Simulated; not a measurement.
# Counting the atoms in a cell of HBr

HBr, tetragonal, space group I4/mmm (No. 139); a = 5.445 Å and c = 3.344 Å. Cell and atoms were relaxed with PBEsol.

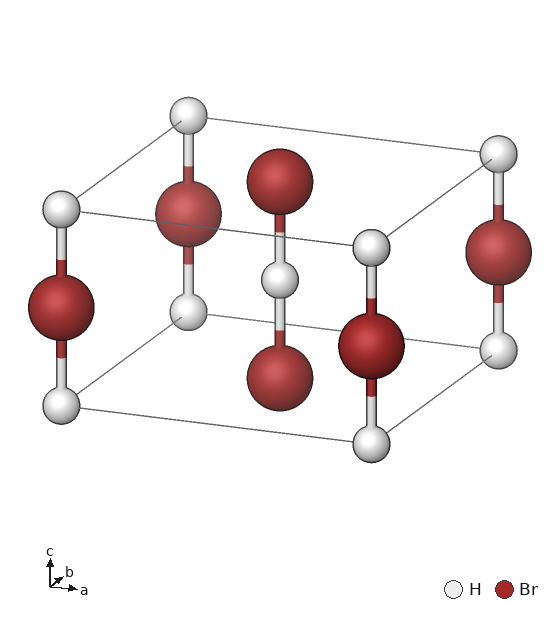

An atom on a face belongs half to this cell, one on an edge a quarter and one at a corner an eighth, since the neighbouring cells share it. That gives:

| element | place | drawn | share of each | atoms |
| --- | --- | --- | --- | --- |
| H | at a corner | 8 | 1/8 | 1 |
| H | inside | 1 | 1 | 1 |
| Br | on an edge | 4 | 1/4 | 1 |
| Br | on a face | 2 | 1/2 | 1 |

So the cell holds 2 H and 2 Br, which is two formula units of HBr.

Its volume is 99.12 Å³ and the atoms in it weigh 161.82 u, so the density is 161.82 × 1.6605 / 99.12 = 2.71 g/cm³.

Cost of the run (cell relaxation, PBEsol, HBr, 2 atoms, k-mesh 8×8×8, cutoff 420 eV): 4.3 s of wall time on 4 threads of Arm Neoverse V2, shared host.
